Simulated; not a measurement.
# The band structure of PbSe

Clausthalite (PbSe), cubic, space group Fm3̄m (No. 225), a = 6.121 Å. The bands below were calculated with the PBE functional (a plane-wave cutoff of 420 eV and 10 × 10 × 10 k-points). Dots are the computed points. Zero is the top of the valence band.

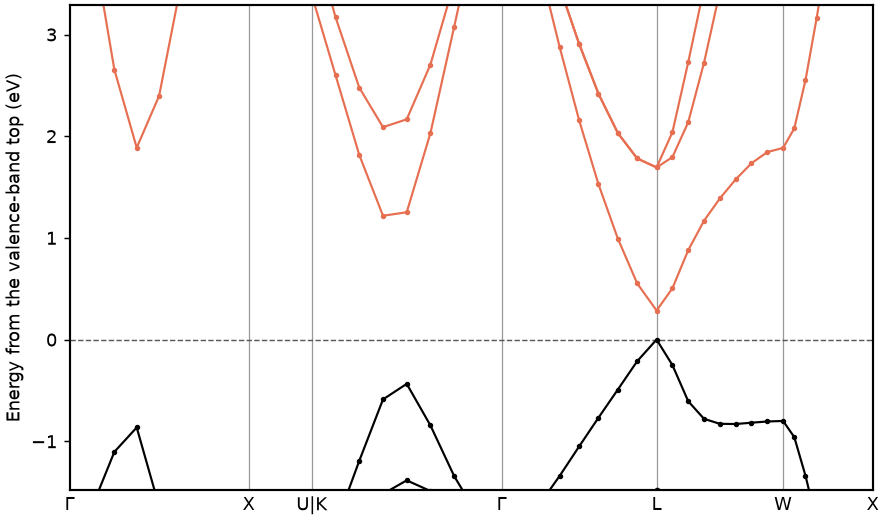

**Where on the path does the valence band peak?** At L.

**Where does the lowest empty state lie?** At L.

**Is the gap on this path direct, and how large is it?** Direct, 0.29 eV.

The run leaves out spin–orbit coupling, which for Pb splits and shifts bands noticeably.

What the underlying runs cost (PBE, PbSe, 2 atoms, k-mesh 10×10×10, cutoff 420 eV), all on 4 threads of Intel Xeon Platinum 8488C (Sapphire Rapids), shared host:

| run | dense mesh | wall time |
| --- | --- | --- |
| SCF | – | 1.2 s |
| SCF, dense-mesh levels and bands, from a saved state | 18×18×18 | 3 s |
